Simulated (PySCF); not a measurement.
# B3LYP/def2-TZVPPD run of N2 (SMILES N#N)

Aim: the vertical ionisation energy of N2 at B3LYP/def2-TZVPPD, from 2 runs. The job is set up through a Python script.

Program for the calculation: PySCF 2.14.0.

3 further runs of the same task are left out: 3 set aside as unsound or not needed. Runs told in other sessions of the task aren't counted.

**What was measured.**

NIST CCCBDB quotes, for the gas: vertical ionisation energy 15.58 eV.

The runs below are set against these values where they give the same quantity.

## 1. The system as given

N2: 2 atoms, total charge 0, spin state singlet. As SMILES, `N#N`. The shape is that of a PBE0-D4/def2-TZVP optimisation.

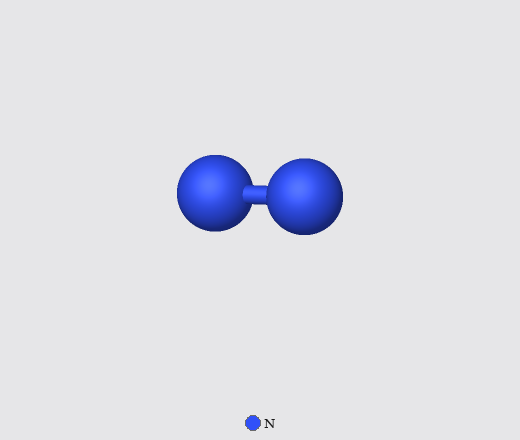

Viewed from a chosen angle; nitrogen blue.

## 2. The energy at B3LYP/def2-TZVPPD

input.py

```python
from pyscf import gto, dft

system = gto.Mole()
system.atom = '''
N      0.879668    -0.284026     0.453156
N     -0.879668     0.284026    -0.453156
'''
system.unit = 'bohr'
system.basis = 'def2-tzvppd'
system.verbose = 3
system.max_memory = 1860
system.build()

calc0 = dft.RKS(system, xc='b3lyp')
calc0.grids.level = 5
calc0.conv_tol = 1e-10
calc0.kernel()
if not calc0.converged:
    calc0 = calc0.newton().run(calc0.mo_coeff, calc0.mo_occ)

etot = calc0.e_tot
print('E = %.10f Eh' % etot)
```

Command:

```
$ OMP_NUM_THREADS=1 python input.py
```

What it wrote:

```text
converged SCF energy = -109.573797253929
E = -109.5737972539 Eh
```

Run time: 3.6 s. Hardware: 1 thread of Arm Neoverse V1, shared host; peak memory 0.33 GiB.

## 3. The doublet cation, same level

start.xyz

```xyz
2
N2
N      0.465500    -0.150300     0.239800
N     -0.465500     0.150300    -0.239800
```

calc.py

```python
from pyscf import gto, dft

mol = gto.Mole()
mol.atom = 'start.xyz'
mol.basis = 'def2-tzvppd'
mol.max_memory = 1860
mol.charge = 1
mol.verbose = 3
mol.spin = 1
mol.build()

myscf = dft.UKS(mol, xc='b3lyp')
myscf.conv_tol = 1e-10
myscf.grids.level = 5
myscf.kernel()
if not myscf.converged:
    myscf = myscf.newton().run(myscf.mo_coeff, myscf.mo_occ)

energy = myscf.e_tot
print('Final energy', energy)
```

Command:

```
$ OMP_NUM_THREADS=1 python calc.py
```

What it wrote:

```text
WARN: HOMO -0.398416855913943 >= LUMO -0.398416855913958

converged SCF energy = -108.991521316337  <S^2> = 0.75375625  2S+1 = 2.0037527
Final energy -108.99152131633683
```

It took 6.3 s on 1 thread of Arm Neoverse V1, shared host; peak memory 0.34 GiB.

## 4. What came out

Level: B3LYP/def2-TZVPPD.

| quantity | value |
| --- | --- |
| singlet N2: total energy | -109.57380 Eh |
| singlet N2: dipole moment | 0.00 D |
| singlet N2: HOMO energy | -11.96 eV |
| singlet N2: LUMO energy | -0.85 eV |
| singlet N2: HOMO–LUMO gap | 11.12 eV |
| doublet cation: total energy | -108.99152 Eh |
| doublet cation: HOMO energy (highest over α and β) | -23.94 eV |
| doublet cation: LUMO energy (lowest over α and β) | -19.80 eV |
| doublet cation: ⟨S²⟩ | 0.754 |
| vertical ionisation energy (to the doublet cation) | 15.845 eV |

What this shows: Removing an electron at fixed nuclei costs 15.84 eV (1529 kJ/mol). The negative HOMO energy of the first species, 11.96 eV, lies 3.88 eV below that difference. The measured vertical value is 15.58 eV (NIST CCCBDB): this level is 0.26 eV (1.7 %) too high.
